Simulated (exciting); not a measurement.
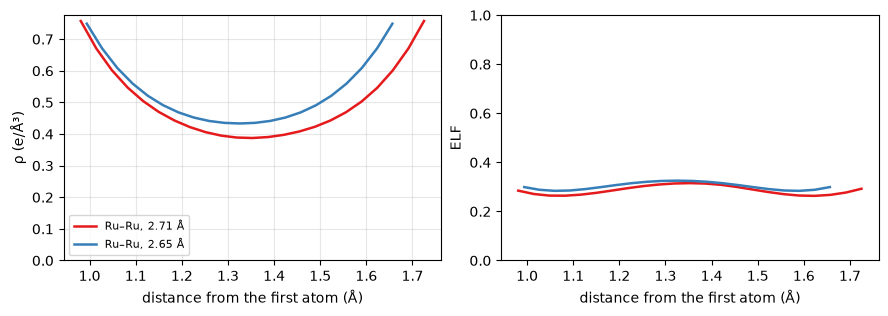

*Ru. Total electron density and electron localisation function along straight lines between neighbouring atoms. The curves leave out the atomic cores.*

Space group P6₃/mmc.

Level of theory: Kohn-Sham DFT of a periodic cell, PBEsol, all-electron LAPW+lo, shipped species files (exciting sodium).

Question: What can be read from the curves?

Answer: Ru–Ru (2.71 Å): ρ at the midpoint is about 0.39 e/Å³; the ELF is about 0.30 at the midpoint (no localised pair shows between them).
Ru–Ru (2.65 Å): ρ at the midpoint is about 0.43 e/Å³; the ELF is about 0.35 at the midpoint: no shared electron pair shows on this line.

Timing: the PBEsol single point behind this (2 atoms in its input) took 76 s of wall time on one thread of Intel Xeon 6975P-C (Granite Rapids). The command was `OMP_NUM_THREADS=1 exciting_smp`. The host was shared, so the time is rough.
